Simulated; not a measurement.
**Sc2Hg: a trial structure relaxed**

Aim: relax a trial structure of Sc2Hg and see where it ends.

Method: DFT PBE, scalar-relativistic, plane waves, PAW.

1 further run of the same task is left out (it didn't finish).

## (1) Starting point

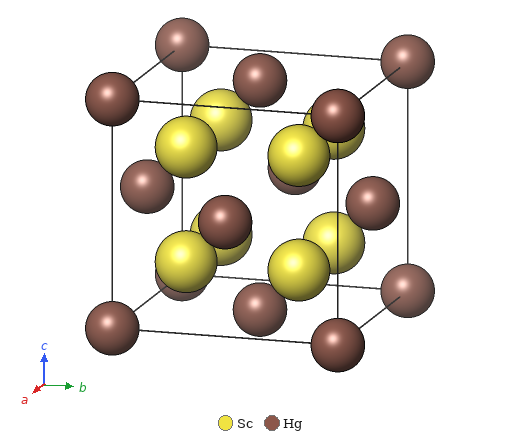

Start, viewed slightly off an axis; scandium yellow, mercury brown. Atoms on the faces are drawn again on the opposite ones. The cell drawn here is the conventional one.

Structure file:

```cif
data_structure
_symmetry_space_group_name_H-M 'Fm-3m'
_symmetry_Int_Tables_number 225
_cell_length_a 6.4589
_cell_length_b 6.4589
_cell_length_c 6.4589
_cell_angle_alpha 90.000
_cell_angle_beta 90.000
_cell_angle_gamma 90.000
_cell_volume 269.45
loop_
_atom_site_label
_atom_site_type_symbol
_atom_site_symmetry_multiplicity
_atom_site_Wyckoff_symbol
_atom_site_fract_x
_atom_site_fract_y
_atom_site_fract_z
_atom_site_occupancy
Sc1 Sc 8 c 0.25000 0.75000 0.75000 1
Hg1 Hg 4 a 0.00000 0.00000 0.00000 1
```

A structure generator made this guess: species swapped into a database cell of Al2Au (Fm-3m, No. 225), with Sc on the Al sites and Hg on the Au sites. Its size is a rough estimate.

## (2) Probe: one point on a coarse mesh

input.yaml reads:

```yaml
crystal:
  lattice:
    - [0.0, 3.22946777, 3.22946777]
    - [3.22946777, 0.0, 3.22946777]
    - [3.22946777, 3.22946777, 0.0]
  atoms:
    - { symbol: Sc, position: [0.25, 0.25, 0.25] }
    - { symbol: Sc, position: [0.75, 0.75, 0.75] }
    - { symbol: Hg, position: [0.0, 0.0, 0.0] }
basis:
  ecutwfc: 420
kpoints:
  mp_grid: { grid: [6, 6, 6] }
hamiltonian:
  xc: pbe
scf:
  occupations: { method: gaussian, width: 0.1 }
  lower_state_search: "off"
output:
  forces: true
  stress: true
  eigenvalues: true
```

Command:

```console
$ dft run input.yaml --threads 1 --pin off --max-ram 2048MiB --backend cpu --events-out ev --progress --plain --runs-dir out
```

Standard output, cut to the lines that bear on the results:

```text
Warning: RAYON_NUM_THREADS=1 ignored (pool sized by the plan → 1); use --threads N
[...]
Pseudopotentials: kind: paw
Pseudopotential: Sc, paw, valence charge 11, recommended cutoff 420 eV (normal), Sc.paw
Pseudopotential: Hg, paw, valence charge 20, recommended cutoff 420 eV (normal), Hg.paw
Functional definition: PBE
[...]
Crystal: 3 atoms, lattice volume = 67.363 Å³
Basis set: ecut = 420 eV, 1363 PW (Γ), exchange–correlation on 64×64×64 points (8 copies of the dense FFT grid, shifted against one another)
Bands: 26, of which v1, the nominal top of the filled ones, is band 21 counted from 1 (20 counted from 0)
Symmetry: 48 space group operations
Space group: Fm-3m (ITA 225), of the structure as read, at distance tolerance 4.1e-5 Å
k-points: 16 of 216
[...]
SCF iter   1: F=—  HF=-18084.980811 eV  |F-HF|=—  |Δ(HF+E_count)|=         —  Δρ=2.15e-3  dr2=2.10e-3  ethr=1.77e-3  ⟨swp⟩=4.2  Hψ=1447  notcnv=0
[...]
SCF iter   6: F=-18084.981493 eV  HF=-18084.981493 eV  |F-HF|=4.87e-10  |Δ(HF+E_count)|=   7.02e-9  Δρ=4.72e-6  dr2=2.36e-8  ethr=2.38e-10  ⟨swp⟩=4.6  Hψ=1317  notcnv=0
[...]
SCF converged after 6 iterations
Free energy (F): -18084.981493 eV
[...]
E sigma→0 (E₀):  -18084.972461 eV
Entropy (-TS):   -0.018065 eV (-6.022 meV/atom)
Fermi energy:    12.478844 eV
[...]
--- Forces (eV/Å), atoms counted from 1 ---
  atom   1  Sc     0.00000000     0.00000000     0.00000000
  atom   2  Sc     0.00000000    -0.00000000    -0.00000000
  atom   3  Hg    -0.00000000     0.00000000    -0.00000000
[...]
--- Stress (GPa, compression-positive) ---
       12.386598      -0.000000       0.000000
       -0.000000      12.386598       0.000000
        0.000000       0.000000      12.386598
  P = ⅓ Tr σ = 12.3866 GPa (123.866 kbar)
--- Band table (eV; the first three rows and the last of 16) ---
  k-point 0: bands = ["-103.5779", "-51.9586", "-51.9586", "-51.9586", "-37.3781", "-37.3087", "-16.0910", "-16.0910", "-16.0910", "-15.8982", "-15.8982", "-15.8982", "4.4919", "4.4919", "4.4919", "4.5618", "4.5618", "4.7876", "11.2297", "11.2297", "11.2297", "12.6894", "12.6894", [...]
[...]
```

Run time: 1.1 s. Hardware: 1 thread of Intel Xeon 6975P-C (Granite Rapids), shared host; peak memory 0.37 GiB.

Read-out: pressure 12.4 GPa, largest force 0.00 eV/Å, gap on this mesh none (metal). A guess like this is first relaxed loosely on the coarse mesh.

## (3) A loose first relaxation

Changes to input.yaml since step 2:

```diff
@@ -22 +22,6 @@
   eigenvalues: true
+relax:
+  adjacent_minimum: "off"
+  f_tol: 0.04
+  max_steps: 70
+  cell: { stress_tol: 0.4 }
```

Command:

```console
$ dft run input.yaml --threads 1 --pin off --max-ram 2048MiB --backend cpu --events-out ev --progress --plain --runs-dir out
```

Standard output:

```text
Warning: RAYON_NUM_THREADS=1 ignored (pool sized by the plan → 1); use --threads N
Engine: dft, x86_64-unknown-linux-gnu
[... 4 set-up lines as earlier in the session ...]
  parameter kappa = 0.804
  parameter beta = 0.06672455060314922
  exchange = pbe_x(kappa = kappa, mu = beta*pi^2/3)
  correlation = pbe_c(beta = beta)
Crystal: 3 atoms, lattice volume = 67.363 Å³
Basis set: ecut = 420 eV, 1363 PW (Γ), exchange–correlation on 64×64×64 points (8 copies of the dense FFT grid, shifted against one another)
Bands: 26, of which v1, the nominal top of the filled ones, is band 21 counted from 1 (20 counted from 0)
[... 2 set-up lines as earlier in the session ...]
k-points: 16 of 216
Non-local potential: Sc, projectors of the file, l = 0: 3, l = 1: 2, l = 2: 3, l = 3: 1
Non-local potential: Hg, projectors of the file, l = 0: 3, l = 1: 2, l = 2: 2, l = 3: 1
PAW form: soft (Blöchl's): semilocal exchange-correlation on the pseudo side does not see the compensation charge
PAW one-centre angular grid: Sc, 590 points (default); XC on 64 Gauss nodes
PAW one-centre angular grid: Hg, 590 points (default); XC on 64 Gauss nodes
Initial density: superposition of atomic densities (neutral atoms: chi_scale 0, normalization atom), corrected by the library's trained network
Initial wavefunctions: pseudopotential atomic-orbital guess
Functional: x = pbe(κ = 0.804, μ = 0.2195149727645171), c = pbe(β = 0.06672455060314922)
SCF iter   1: F=—  HF=-18084.980811 eV  |F-HF|=—  |Δ(HF+E_count)|=         —  Δρ=2.15e-3  dr2=2.10e-3  ethr=1.77e-3  ⟨swp⟩=4.2  Hψ=1447  notcnv=0
preconditioner: auto → Kerker (q_TF=auto, 2.522 Å⁻¹)  [metal: Δε(μ)=0.016 eV  Ē_g=6.718 eV  σ=0.100 eV  W_gap=0.09  n_scr=14 (ndim 8)  ℏωp=19.2 eV  f_vac=0.000  D(μ)=3.54/eV (n_scr^D=26)]
SCF iter   2: F=—  HF=-18084.981388 eV  |F-HF|=—  |Δ(HF+E_count)|=   5.77e-4  Δρ=1.31e-3  dr2=8.33e-4  ethr=5.00e-6  ⟨swp⟩=2.1  Hψ=650  notcnv=0
SCF iter   3: F=—  HF=-18084.981487 eV  |F-HF|=—  |Δ(HF+E_count)|=   9.94e-5  Δρ=1.74e-4  dr2=2.08e-5  ethr=1.98e-6  ⟨swp⟩=2.1  Hψ=496  notcnv=0
SCF iter   4: F=—  HF=-18084.981493 eV  |F-HF|=—  |Δ(HF+E_count)|=   5.91e-6  Δρ=4.50e-5  dr2=2.46e-6  ethr=4.96e-8  ⟨swp⟩=2.1  Hψ=489  notcnv=0
SCF iter   5: F=—  HF=-18084.981493 eV  |F-HF|=—  |Δ(HF+E_count)|=   1.80e-7  Δρ=1.49e-5  dr2=3.25e-7  ethr=5.86e-9  ⟨swp⟩=2.0  Hψ=465  notcnv=0
SCF iter   6: F=-18084.981493 eV  HF=-18084.981493 eV  |F-HF|=5.06e-10  |Δ(HF+E_count)|=   6.97e-9  Δρ=4.72e-6  dr2=2.36e-8  ethr=2.38e-10  ⟨swp⟩=4.6  Hψ=1317  notcnv=0
SCF 1 converged in 6 iterations: F = -18084.981493 eV  dr2 = 2.36e-8
relax step   1: F+E_penalty+E_count = -18084.98149322 eV  Δ(F+E_penalty+E_count) = +0.000e0 eV  max|allowed force component| = 1.234e-17 eV/Å  Δτ_max = 0.0000 Å  P = +12.387 GPa  Ω = 67.363 Å³  (6 SCF iters, dr2 threshold 1.00e-7 eV, accepted)
Crystal: 3 atoms, lattice volume = 77.703 Å³
Basis set: ecut = 420 eV, 1471 PW (Γ), exchange–correlation on 64×64×64 points (8 copies of the dense FFT grid, shifted against one another)
Initial density: handed on by an earlier stage of this run
Initial wavefunctions: those handed on with the density
iter 1 solved again at ethr=1.04e-3 eV; its pass at ethr=3.10e-3 eV (dr2=4.37e-1 eV) is discarded
SCF iter   1: F=—  HF=-18085.456183 eV  |F-HF|=—  |Δ(HF+E_count)|=         —  Δρ=1.63e-2  dr2=4.51e-1  ethr=1.04e-3  ⟨swp⟩=1.0  Hψ=2160  notcnv=0
preconditioner: auto → Kerker (q_TF=auto, 2.462 Å⁻¹)  [metal: Δε(μ)=0.024 eV  Ē_g=6.727 eV  σ=0.100 eV  W_gap=0.14  n_scr=14 (ndim 8)  ℏωp=17.9 eV  f_vac=0.000  D(μ)=2.97/eV (n_scr^D=26)]
SCF iter   2: F=—  HF=-18085.359403 eV  |F-HF|=—  |Δ(HF+E_count)|=   9.68e-2  Δρ=7.07e-3  dr2=8.97e-2  ethr=1.04e-3  ⟨swp⟩=2.1  Hψ=632  notcnv=0
SCF iter   3: F=—  HF=-18085.336486 eV  |F-HF|=—  |Δ(HF+E_count)|=   2.29e-2  Δρ=2.19e-3  dr2=3.06e-3  ethr=2.14e-4  ⟨swp⟩=1.9  Hψ=634  notcnv=0
SCF iter   4: F=—  HF=-18085.336099 eV  |F-HF|=—  |Δ(HF+E_count)|=   3.87e-4  Δρ=2.40e-4  dr2=3.16e-5  ethr=7.28e-6  ⟨swp⟩=2.0  Hψ=735  notcnv=0
SCF iter   5: F=—  HF=-18085.336109 eV  |F-HF|=—  |Δ(HF+E_count)|=   1.02e-5  Δρ=6.01e-5  dr2=3.20e-6  ethr=7.53e-8  ⟨swp⟩=2.0  Hψ=753  notcnv=0
SCF iter   6: F=—  HF=-18085.336110 eV  |F-HF|=—  |Δ(HF+E_count)|=   9.02e-7  Δρ=2.21e-5  dr2=6.91e-7  ethr=7.63e-9  ⟨swp⟩=2.6  Hψ=739  notcnv=0
SCF iter   7: F=-18085.336110 eV  HF=-18085.336110 eV  |F-HF|=2.52e-8  |Δ(HF+E_count)|=   6.54e-8  Δρ=8.81e-6  dr2=1.41e-7  ethr=7.14e-10  ⟨swp⟩=5.6  Hψ=1519  notcnv=0
SCF 2 converged in 7 iterations: F = -18085.336110 eV  dr2 = 1.41e-7
relax step   2: F+E_penalty+E_count = -18085.33611015 eV  Δ(F+E_penalty+E_count) = -3.546e-1 eV  max|allowed force component| = 1.264e-16 eV/Å  Δτ_max = 0.0000 Å  P = +0.111 GPa  Ω = 77.703 Å³  energy of the carried Pulay correction = -2.380e-3 eV  (7 SCF iters, dr2 threshold 3.00e-7 eV, accepted)
Basis set: ecut = 420 eV, 1471 PW (Γ), exchange–correlation on 72×72×72 points (8 copies of the dense FFT grid, shifted against one another)
Initial wavefunctions: pseudopotential atomic-orbital guess (no wavefunctions were taken with the density)
iter 1 solved again at ethr=3.26e-8 eV; its pass at ethr=3.10e-3 eV (dr2=1.37e-5 eV) is discarded
SCF iter   1: F=—  HF=-18085.337755 eV  |F-HF|=—  |Δ(HF+E_count)|=         —  Δρ=3.41e-4  dr2=6.19e-6  ethr=3.26e-8  ⟨swp⟩=3.1  Hψ=2649  notcnv=0
preconditioner: auto → Kerker (q_TF=auto, 2.462 Å⁻¹)  [metal: Δε(μ)=0.041 eV  Ē_g=6.197 eV  σ=0.100 eV  W_gap=0.23  n_scr=14 (ndim 8)  ℏωp=17.9 eV  f_vac=0.000  D(μ)=3.64/eV (n_scr^D=26)]
SCF iter   2: F=—  HF=-18085.338153 eV  |F-HF|=—  |Δ(HF+E_count)|=   3.98e-4  Δρ=1.76e-4  dr2=1.67e-6  ethr=1.47e-8  ⟨swp⟩=2.0  Hψ=469  notcnv=0
SCF iter   3: F=—  HF=-18085.338286 eV  |F-HF|=—  |Δ(HF+E_count)|=   1.33e-4  Δρ=6.98e-6  dr2=1.57e-8  ethr=3.97e-9  ⟨swp⟩=3.0  Hψ=761  notcnv=0
SCF iter   4: F=—  HF=-18085.338286 eV  |F-HF|=—  |Δ(HF+E_count)|=   4.46e-8  Δρ=2.01e-6  dr2=4.72e-9  ethr=3.74e-11  ⟨swp⟩=2.0  Hψ=465  notcnv=0
iter 5 did not close the SCF: its close was put off for the readings that it lacked (scf_convergence_deferred on its scf_iter line)
SCF iter   5: F=-18085.338286 eV  HF=-18085.338286 eV  |F-HF|=2.95e-10  |Δ(HF+E_count)|=   4.46e-9  Δρ=5.33e-7  dr2=3.35e-10  ethr=1.12e-11  ⟨swp⟩=2.0  Hψ=472  notcnv=0
SCF iter   6: F=-18085.338286 eV  HF=-18085.338286 eV  |F-HF|=1.09e-11  |Δ(HF+E_count)|=  3.35e-10  Δρ=1.65e-7  dr2=5.50e-11  ethr=1.00e-12  ⟨swp⟩=2.0  Hψ=1144  notcnv=0
SCF 3 converged in 6 iterations: F = -18085.338286 eV  dr2 = 5.50e-11
relax step   3: F+E_penalty+E_count = -18085.33828597 eV  Δ(F+E_penalty+E_count) = -2.176e-3 eV  max|allowed force component| = 5.551e-17 eV/Å  Δτ_max = 0.0000 Å  P = +0.114 GPa  Ω = 77.703 Å³  stress off target by 1.14e-1 GPa  SCF on the basis re-selected at this cell (its energy is not comparable with the rows above)  (6 SCF iters)
basis re-selected at this cell: Δ(F+E_penalty+E_count) = -2.176e-3 eV, ΔP = +0.003 GPa vs the last step (what re-selecting the basis moved, of the pressure what is left beyond the Pulay correction that the steps carried, after the strain that the cell walked since its last selection, with what the two solves' SCF thresholds leave and, on support functions, any second-order correction that the steps lacked; it is no measure of the basis error at this ecutwfc). The dense FFT grid was sized anew with the basis: this SCF ran on 36×36×36 points, the steps before it on 32×32×32, so part of this shift can come from that change (see relax.cell in the input reference). This SCF's stress stands 1.14e-1 GPa from its target on what of the cell is left free (relax.cell.stress_tol is 4.00e-1 GPa) and its largest allowed force component is 5.55e-17 eV/Å (relax.f_tol is 4.00e-2 eV/Å): within both
SCF converged after 6 iterations
Free energy (F): -18085.338286 eV
Harris-Foulkes:  -18085.338286 eV  (|F-HF|=1.09e-11)
Internal energy: -18085.320084 eV  (E = F + TS)
E sigma→0 (E₀):  -18085.329185 eV
Entropy (-TS):   -0.018202 eV (-6.067 meV/atom)
Fermi energy:    10.432452 eV
--- Per-component energies (eV) ---
  E_band       = -816.400246
  E_kinetic    = 1122.893368
  E_local      = -5017.253521  (includes V_loc(G=0)·N_el)
  E_nonlocal   = 231.719511
  E_hartree    = 2017.877478
  E_xc         = -430.357180
  E_vxc        = -522.391365  (∫ρ·V_xc dr)
  E_paw        = -11851.212531  (= ΣΔE_a)
  E_vpaw       = -667.124349  (= ΣTr[D̂ρ^β])
  E_aug_tail   = 0.000918  (compensation charges beyond the density's cutoff)
  E_ewald      = -4158.988126
  E_smearing   = -0.018202  (= −TS)
  E_closure    = -0.000000  (closes the sum)
  Σ components = -18085.338286   (vs F -18085.338286, Δ=0.00e0)
--- Forces (eV/Å), atoms counted from 1 ---
  atom   1  Sc    -0.00000000    -0.00000000    -0.00000000
  atom   2  Sc     0.00000000    -0.00000000     0.00000000
  atom   3  Hg    -0.00000000    -0.00000000     0.00000000
  max |Σ_I F_I| component: 5.09e-17 eV/Å
--- Stress (GPa, compression-positive) ---
        0.113904      -0.000000      -0.000000
       -0.000000       0.113904      -0.000000
       -0.000000      -0.000000       0.113904
  P = ⅓ Tr σ = 0.1139 GPa (1.139 kbar)
--- Band table (eV; the first three rows and the last of 16) ---
  k-point 0: bands = ["-105.1930", "-53.5695", "-53.5695", "-53.5695", "-39.7808", "-39.7442", "-18.4297", "-18.4297", "-18.4297", "-18.3141", "-18.3141", "-18.3141", "2.9281", "2.9281", "2.9281", "3.0399", "3.0399", "3.3335", "9.4438", "9.4438", "9.4438", "10.5958", "10.5958", "12.9621", "12.9621", "12.9621"]
  k-point 1: bands = ["-105.1930", "-53.5696", "-53.5695", "-53.5695", "-39.7782", "-39.7466", "-18.4223", "-18.4222", "-18.4222", "-18.3243", "-18.3221", "-18.3221", "2.9086", "2.9293", "2.9293", "3.0505", "3.0505", "3.5991", "9.0537", "9.5780", "9.5780", "10.6732", "10.6732", "12.6156", "12.7890", "12.7890"]
  k-point 2: bands = ["-105.1930", "-53.5696", "-53.5695", "-53.5695", "-39.7713", "-39.7532", "-18.4032", "-18.4014", "-18.4014", "-18.3489", "-18.3437", "-18.3437", "2.8620", "2.9297", "2.9297", "3.0740", "3.0740", "4.2828", "8.2310", "9.8786", "9.8786", "10.9552", "10.9552", "11.9580", "12.2444", "12.2444"]
  k-point 15: bands = ["-105.1930", "-53.5696", "-53.5696", "-53.5696", "-39.7650", "-39.7591", "-18.4601", "-18.4478", "-18.4082", "-18.3386", "-18.3002", "-18.2929", "2.8234", "2.9108", "2.9624", "3.0244", "3.1457", "5.2314", "8.1382", "9.4144", "9.9447", "10.7568", "10.7730", "11.2152", "11.9676", "12.1225"]
--- Relaxed structure (2 steps of the walk, 2 accepted, 1 SCFs on fresh bases) ---
  F+E_penalty+E_count = -18085.33828597 eV   max|allowed force component| = 5.551e-17 eV/Å   (the final SCF, on the basis selected at the relaxed cell)
  cell:  # Å, volume = 77.7032 Å³
    - [-1.0190744065791182e-33, 3.3869043237875003, 3.3869043237875003]
    - [3.3869043237875003, -2.9553157790794424e-33, 3.3869043237875003]
    - [3.3869043237875003, 3.3869043237875003, -9.171669659212062e-34]
  atoms:
    - { symbol: Sc, position: [0.24999999999999997, 0.24999999999999997, 0.24999999999999997] }
    - { symbol: Sc, position: [0.7499999999999999, 0.7499999999999999, 0.7499999999999999] }
    - { symbol: Hg, position: [2.7167575224830542e-33, -3.617925871404262e-33, -8.6141092176292e-34] }
```

It took 5.2 s on 1 thread of Intel Xeon 6975P-C (Granite Rapids), shared host; peak memory 0.4 GiB.

Relaxation path:

```
step  energy from step 1 (eV/cell)  largest force component (eV/Å)  pressure (GPa)  volume (Å³)
   1                        0.0000                          0.0000           12.39        67.36
   2                       -0.3546                          0.0000            0.11        77.70
   3                       -0.3568                          0.0000            0.11        77.70
```

Step 1 is the start. Step 3 repeats the geometry before it on a plane-wave basis chosen anew for that cell, so its energy need not be comparable with the rows above.

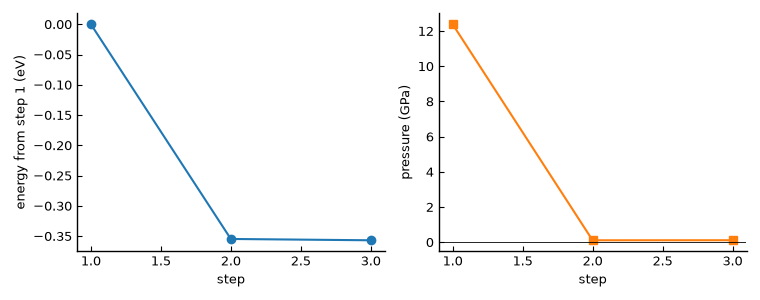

Energy and pressure along the relaxation.

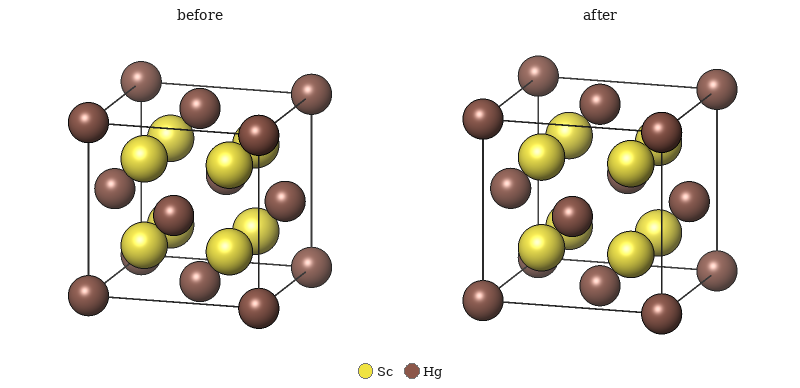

Before and after, at one scale.

Lengths and angles in the start's conventional setting:

|  | before | after | change |
| --- | --- | --- | --- |
| a (Å) | 6.459 | 6.774 | +4.9 % |
| b (Å) | 6.459 | 6.774 | +4.9 % |
| c (Å) | 6.459 | 6.774 | +4.9 % |
| volume (Å³/atom) | 22.45 | 25.90 | +15.3 % |
| shortest distance (Å) | 2.797 | 2.933 | +4.9 % |
| space group (0.01 Å) | Fm-3m | Fm-3m | same |

Forces and stress were held to the start's 48 operations: a distortion of lower symmetry was not tested.

(Continued in part 2 of 2.)
